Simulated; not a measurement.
# Si: the cost of one run

Computed with an electronic-structure code (DFT PBE, scalar-relativistic, plane waves, PAW, unless a step's input says otherwise).

The COD entry's cell or inner coordinates are ideal or old and differ from later refinements, so a difference from it is no clean test against experiment.

1 further run of the same task is left out (set aside as unsound or not needed).

**1. The system as given**

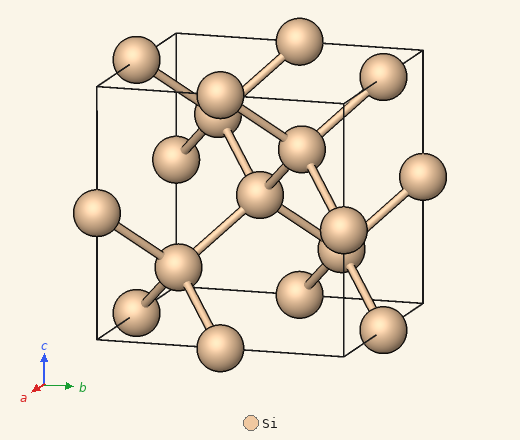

Start, viewed slightly off an axis; silicon light orange. The cell drawn here is the conventional one.

Coordinates:

```cif
data_structure
_symmetry_space_group_name_H-M 'P 1'
_symmetry_Int_Tables_number 1
_cell_length_a 3.8676
_cell_length_b 3.8676
_cell_length_c 3.8676
_cell_angle_alpha 60.000
_cell_angle_beta 60.000
_cell_angle_gamma 60.000
_cell_volume 40.91
loop_
_atom_site_label
_atom_site_type_symbol
_atom_site_fract_x
_atom_site_fract_y
_atom_site_fract_z
_atom_site_occupancy
Si1 Si 0.75000 0.75000 0.75000 1
Si2 Si 0.50000 0.50000 0.50000 1
```

It is the result of an earlier relaxation at this level (volume 20.45 Å³/atom; gap on the mesh: 0.62 eV).

**2. A bulk reference on a matched mesh**

To let mesh errors cancel, the bulk is computed in a cell built on the (310) plane.

Contents of input.yaml:

```yaml
crystal:
  lattice:
    - [5.4696767048, 0.0, 0.0]
    - [0.0, 8.6483182259, 0.0]
    - [0.0, 0.0, 8.6483182259]
  atoms:
    - { symbol: Si, position: [0.75, 0.1, 0.2] }
    - { symbol: Si, position: [0.75, 0.7, 0.4] }
    - { symbol: Si, position: [0.5, 0.5, 0.5] }
    - { symbol: Si, position: [0.25, 0.4, 0.3] }
    - { symbol: Si, position: [0.25, 0.2, 0.9] }
    - { symbol: Si, position: [0.0, 0.2, 0.4] }
    - { symbol: Si, position: [0.0, 0.8, 0.6] }
    - { symbol: Si, position: [0.25, 0.8, 0.1] }
    - { symbol: Si, position: [0.25, 1.0, 0.5] }
    - { symbol: Si, position: [0.25, 0.6, 0.7] }
    - { symbol: Si, position: [0.0, 0.0, 0.0] }
    - { symbol: Si, position: [0.0, 0.6, 0.2] }
    - { symbol: Si, position: [0.0, 0.4, 0.8] }
    - { symbol: Si, position: [0.75, 0.5, 0.0] }
    - { symbol: Si, position: [0.75, 0.3, 0.6] }
    - { symbol: Si, position: [0.75, 0.9, 0.8] }
    - { symbol: Si, position: [0.5, 0.3, 0.1] }
    - { symbol: Si, position: [0.5, 0.9, 0.3] }
    - { symbol: Si, position: [0.5, 0.1, 0.7] }
    - { symbol: Si, position: [0.5, 0.7, 0.9] }
basis:
  ecutwfc: 420
kpoints:
  mp_grid: { grid: [6, 4, 4] }
hamiltonian:
  xc: pbe
scf:
  occupations: { method: gaussian, width: 0.05 }
output:
  forces: true
  stress: true
  eigenvalues: true
```

The run is started by

```sh
$ dft run input.yaml --threads 4 --pin off --max-ram 12288MiB --backend cpu --events-out ev --progress --plain --runs-dir out
```

**Question.** How long does this run take on 4 threads of Intel Xeon 6975P-C (Granite Rapids), shared host, and how much memory does it need?

About 7.6 s, with a peak of 1.2 GiB.
